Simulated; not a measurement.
# Single-point calculation, with input and output: O

The run: single-point calculation of O (6 atoms in the cell). Method and program: DFT r2SCAN, scalar-relativistic, plane waves, PAW, spin-polarised.

The structure derives from an entry of the Crystallography Open Database. It belongs to a series of runs on one base structure; here: band edges sought over the zone. Figures and captions count atoms from 1; the log counts them from 0 in places.

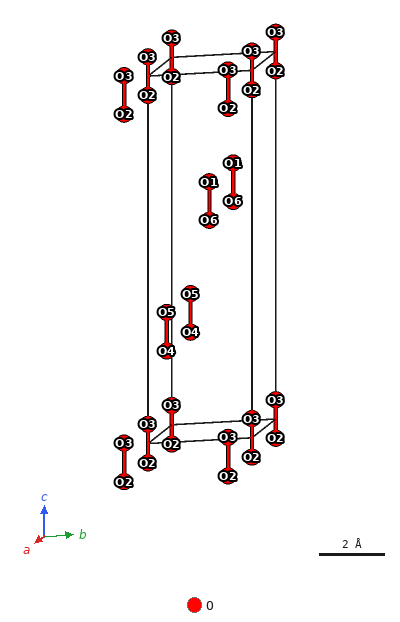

**Figure 1.** The input geometry (ball-and-stick view of the cell of the calculation, repeated 2 × 1 × 1, seen slightly off an axis; atoms are numbered from 1 in the order of the input). An atom can appear more than once, as a periodic image. Near neighbours in the periodic cell (some may lie outside the picture): O has 1 O at 1.21 Å.

## Input file
```yaml
crystal:
  lattice:
    - [3.3584810925, 0.0, 0.0]
    - [-1.6792405463, 2.9085299443, 0.0]
    - [0.0, 0.0, 11.5103344749]
  atoms:
    - { symbol: O, position: [0.3333333333, 0.6666666667, 0.7190805945], spin: 0.63 }
    - { symbol: O, position: [0.0, 0.0, 0.9475860722], spin: 0.63 }
    - { symbol: O, position: [0.0, 0.0, 0.0524139278], spin: 0.63 }
    - { symbol: O, position: [0.6666666667, 0.3333333333, 0.2809194055], spin: 0.63 }
    - { symbol: O, position: [0.6666666667, 0.3333333333, 0.3857472611], spin: 0.63 }
    - { symbol: O, position: [0.3333333333, 0.6666666667, 0.6142527389], spin: 0.63 }
basis:
  ecutwfc: 500
kpoints:
  mp_grid: { grid: [12, 12, 4] }
  band_path: { path: [VBM, CBM], npoints: 2 }
hamiltonian:
  xc: r2scan
scf:
  occupations: { method: gaussian, width: 0.02 }
output:
  forces: true
  stress: true
  eigenvalues: true
  populations: true
magnetization:
  spin_polarized: true
checkpoint:
  read: start.run
  write: ck
  compress: false
  write_wavefunctions: false
  write_every: 100000
```

Hardware: 1 thread of Arm Neoverse V2, 24 GiB of memory available, shared host.

Command:
```bash
dft run input.yaml --threads 1 --pin off --max-ram 2560MiB --backend cpu --events-out ev --progress --plain --runs-dir out
```

## The program's output
```
Engine: dft, aarch64-unknown-linux-gnu
Pseudopotentials: kind: paw
Pseudopotential: O, paw, valence charge 6, recommended cutoff 500 eV (meta_gga), O.paw
Functional definition: r2SCAN
  parameter k0 = 0.174
  parameter k1 = 0.065
  parameter a1 = 4.9479
  exchange = r2scan_x(k0 = k0, k1 = k1, a1 = a1)
  correlation = r2scan_c
Crystal: 6 atoms, lattice volume = 112.436 Å³
Basis set: ecut = 500 eV, 2825 PW (Γ), exchange–correlation on 100×100×360 points (64 copies of the dense FFT grid, shifted against one another)
Bands: 26, of which v1, the nominal top of the filled ones, is band 18 counted from 1 (17 counted from 0)
Symmetry: 36 space group operations
Space group: R-3m (ITA 166), of the structure as read, at distance tolerance 4.8e-5 Å
Magnetic group: BNS 166.97 (UNI 1327), of the structure as read, at distance tolerance 4.8e-5 Å
k-points: 69 of 576
Non-local potential: O, projectors of the file, l = 0: 2, l = 1: 2, l = 2: 1
PAW form: soft (Blöchl's): semilocal exchange-correlation on the pseudo side does not see the compensation charge
PAW frozen core: O, regenerated for the run's functional (the file was generated under x = pbe(κ = 0.804, μ = 0.2195149727645171), c = pbe(β = 0.06672455060314922))
PAW one-centre angular grid: O, 302 points (default); XC on 160 Gauss nodes
Initial density: read from a saved state, or passed on in memory by an earlier SCF of this step, an earlier step, the calling program or the single point that the run made first
Stability of the state it starts from, as read at its close in the collinear treatment: not read, because the mixer in use, unlike msr1, does not test its closes by its own steps (another_mixer); its run was given moments
Starting moments: Σ|m| = 3.78 μB on 6 of 6 sites; this step starts from the density that it was given
Initial wavefunctions: pseudopotential atomic-orbital guess
Functional: x = r2scan, c = r2scan; τ floored in thin density (d = 2e-4 eV/Å³)
iter 1 solved again at ethr=1.78e-8 eV; its pass at ethr=3.10e-3 eV (dr2=6.41e-6 eV) is discarded
SCF iter   1: F=—  HF=-3396.015559 eV  |F-HF|=—  |Δ(HF+E_count)|=         —  Δρ=1.29e-7 (↑1.29e-7 ↓9.20e-8)  dr2=1.13e-11  dr2_τ=2.10e-12  dr2_m=4.55e-12  M=6.000 μB ∫|m|=6.233 μB  β_m=1.20  ethr=1.78e-8  ⟨swp⟩=3.1  Hψ=26120  notcnv=0
eigensolver tolerance schedule: the retry pair's looser diagonalisation over-reported the residual by 567705.66 of it (diagonalisation noise at an unbounded share of the residual, at the tolerance the schedule requests for it); recorded, not acted on — ethr = c·dr2/N_el stays at c = 1.0e-1
preconditioner: auto → Resta (q_TF=auto, 2.257 Å⁻¹)  ε∞=2.8  [insulator: Δε(μ)=2.375 eV  Ē_g=14.352 eV  σ=0.020 eV  W_gap=1.00  n_scr=26 (ndim 8)  ℏωp=19.2 eV  f_vac=0.311  D(μ)=0.00/eV (n_scr^D=0)  ε∞_Penn≈2.8]
spin=Collinear: Resta preconditioning applied to the charge; magnetization (m = ρ↑ − ρ↓) channel mixes plain (no charge-response kernel on spin).
SCF iter   2: F=-3396.015559 eV  HF=-3396.015559 eV  |F-HF|=1.55e-11  |Δ(HF+E_count)|=   4.35e-9  Δρ=8.39e-8 (↑8.39e-8 ↓6.70e-8)  dr2=2.64e-12  dr2_τ=1.69e-12  dr2_m=4.18e-12  M=6.000 μB ∫|m|=6.233 μB  ethr=1.00e-12  ⟨swp⟩=5.3  Hψ=11397  notcnv=0
SCF 1 converged in 2 iterations: F = -3396.015559 eV  dr2 = 2.64e-12
  greatest PAW one-centre occupation: 0.893 electrons in one spin orbital (limit 2), on the O atom at site 5 (counted from 0), in its partial waves of l = 0
this state was not tested for a lower state beside it, because the mixer in use, unlike msr1, does not test its closes by its own steps (another_mixer; see scf.mixing.algorithm and scf.lower_state_search)
NSCF: frozen V_eff on 34 k-points
NSCF: frozen V_eff on 34 k-points
NSCF: frozen V_eff on 34 k-points
NSCF: frozen V_eff on 34 k-points
NSCF: frozen V_eff on 34 k-points
NSCF: frozen V_eff on 17 k-points
NSCF: frozen V_eff on 11 k-points
NSCF: frozen V_eff on 11 k-points
NSCF: frozen V_eff on 7 k-points
NSCF: frozen V_eff on 7 k-points
NSCF: frozen V_eff on 3 k-points
SCF converged after 2 iterations
Magnetization: 6.0000 μB (21.0000 up, 15.0000 down)
Absolute magnetization: 6.2373 μB (∫|ρ↑−ρ↓|, with the PAW one-centre terms)
Spin contamination: 0.0298 ħ² per cell (⟨S²⟩ above its minimum at these occupations)
Per-site moments (μB) at R_I (Å): [(0.573853247560375, 0.4977240181000397), (0.5738532475603743, 0.4977240181000393), (0.5738532475603743, 0.4977240181000393), (0.5738532475603737, 0.4977240181000389), (0.5738532475603736, 0.4977240181000389), (0.5738532475603753, 0.4977240181000397)]
Free energy (F): -3396.015559 eV
Harris-Foulkes:  -3396.015559 eV  (|F-HF|=1.55e-11)
Internal energy: -3396.015559 eV  (E = F + TS)
E sigma→0 (E₀):  -3396.015559 eV
Fermi energy:    -0.908280 eV
--- Per-component energies (eV) ---
  E_band       = -430.181461
  E_kinetic    = 1029.179784
  E_local      = -3166.802890  (includes V_loc(G=0)·N_el)
  E_nonlocal   = 291.812914
  E_hartree    = 1103.613485
  E_xc         = -425.019757
  E_vxc        = -618.575636  (∫ρ·V_xc dr)
  E_paw        = -957.003518  (= ΣΔE_a)
  E_vpaw       = -218.128863  (= ΣTr[D̂ρ^β])
  E_aug_tail   = 0.005922  (compensation charges beyond the density's cutoff)
  E_vtau       = 45.100359  (kinetic-family band-sum trace: ∫τ·v_τ [+ j·A + Jᵃ·Aᵃ] dr)
  E_ewald      = -1271.609855
  E_core_change = -0.191645  (= ΣΔE_core)
  E_smearing   = -0.000000  (= −TS)
  E_closure    = 0.000000  (closes the sum)
  Σ components = -3396.015559   (vs F -3396.015559, Δ=0.00e0)
--- Forces (eV/Å), atoms counted from 1 ---
  atom   1  O     -0.00000000    -0.00000000    -0.00014704
  atom   2  O      0.00000000     0.00000000     0.00014704
  atom   3  O     -0.00000000    -0.00000000    -0.00014704
  atom   4  O     -0.00000000     0.00000000     0.00014704
  atom   5  O     -0.00000000    -0.00000000    -0.00014704
  atom   6  O     -0.00000000     0.00000000     0.00014704
  max |Σ_I F_I| component: 3.61e-19 eV/Å
--- Stress (GPa, compression-positive) ---
        0.150578      -0.000000       0.000000
        0.000000       0.150578       0.000000
       -0.000000       0.000000      -0.000911
  P = ⅓ Tr σ = 0.1001 GPa (1.001 kbar)
--- Band table (eV; the first three rows and the last of 138) ---
  k-point 0 ↑: bands = ["-29.5652", "-29.5486", "-29.5486", "-17.1426", "-17.1426", "-16.9098", "-9.6006", "-9.0586", "-9.0586", "-9.0040", "-9.0040", "-9.0040", "-9.0040", "-8.9742", "-8.9742", "-2.2022", "-2.2022", "-2.1223", "-2.1223", "-2.1223", "-2.1223", "5.5371", "5.5911", "5.5911", "7.6844", "7.6844"]
  k-point 1 ↑: bands = ["-29.5638", "-29.5542", "-29.5446", "-17.1963", "-17.0675", "-16.9316", "-9.5524", "-9.2402", "-9.0113", "-9.0113", "-8.9942", "-8.9942", "-8.9769", "-8.9769", "-8.9247", "-2.1951", "-2.1951", "-2.1489", "-2.1489", "-2.1028", "-2.1028", "5.5254", "5.5289", "5.7256", "7.0158", "8.5587"]
  k-point 2 ↑: bands = ["-29.5597", "-29.5597", "-29.5432", "-17.2156", "-16.9899", "-16.9899", "-9.4207", "-9.4207", "-9.0139", "-9.0139", "-8.9842", "-8.9842", "-8.9842", "-8.9842", "-8.8755", "-2.1755", "-2.1755", "-2.1755", "-2.1755", "-2.0956", "-2.0956", "5.5157", "5.5157", "5.8298", "6.7260", "9.4642"]
  k-point 68 ↓: bands = ["-28.0997", "-28.0997", "-28.0997", "-14.4769", "-14.4769", "-14.4769", "-7.8825", "-7.8825", "-7.8825", "-7.1179", "-7.1179", "-7.1179", "-7.0225", "-7.0225", "-7.0225", "0.5943", "0.5943", "0.5943", "0.9009", "0.9009", "0.9009", "9.8198", "9.8198", "9.8198", "11.0487", "11.0487"]
--- Löwdin populations: 6 sites ---
  site symbol       q [e]    m [muB]
     0      O      5.9480     0.9941
     1      O      5.9480     0.9941
     2      O      5.9480     0.9941
     3      O      5.9480     0.9941
     4      O      5.9480     0.9941
     5      O      5.9480     0.9941
  spilling = 0.008672 (of n_electrons = 36.000000)
```

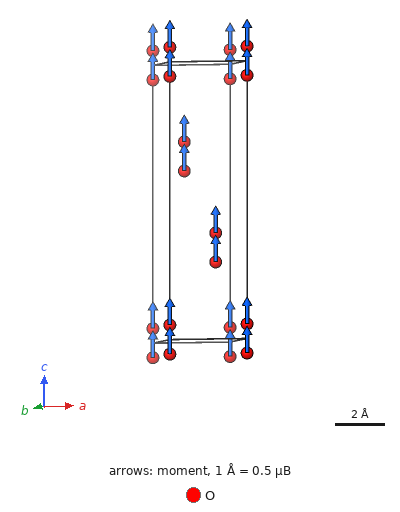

**Figure 2.** Magnetic moments of the sites as blue arrows (ball-and-stick view of the cell of the calculation, seen at an oblique angle); small moments hardly show. The run is collinear, so the axis drawn is arbitrary. Site moments: all 6 O atoms (0.57 μB). They are counted near the atoms and needn't add up to the moment of the cell. Atoms are counted from 1 in the order of the input.

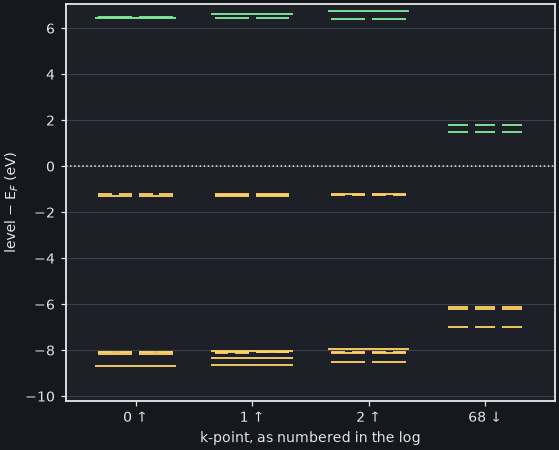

**Figure 3.** Kohn–Sham levels near the Fermi level (dotted) at the few k-points that the log prints; levels within 0.02 eV of each other stand side by side. Among these points the highest filled and lowest empty levels are 2.69 eV apart; the gap on the full mesh, 2.37 eV, has an edge at a point that isn't printed.

## Key numbers

- outcome: converged
- space group (tolerance 0.01 Å): R-3m (166)
- electrons treated: 36
- free energy: −3396.0156 eV
- Fermi energy: −0.908 eV
- gap on the k-point mesh: 2.37 eV
- gap on the band path: 2.37 eV
- net moment of the cell: 6.00 μB
- integrated absolute moment: 6.24 μB
- pressure: 0.10 GPa
- largest force (length of the vector): under 0.001 eV/Å
- wall time: 70 s
- peak memory: 0.77 GiB

## Notes

The electronic state found may not be the lowest one. Warnings of the run: the state was not tested for a lower one.
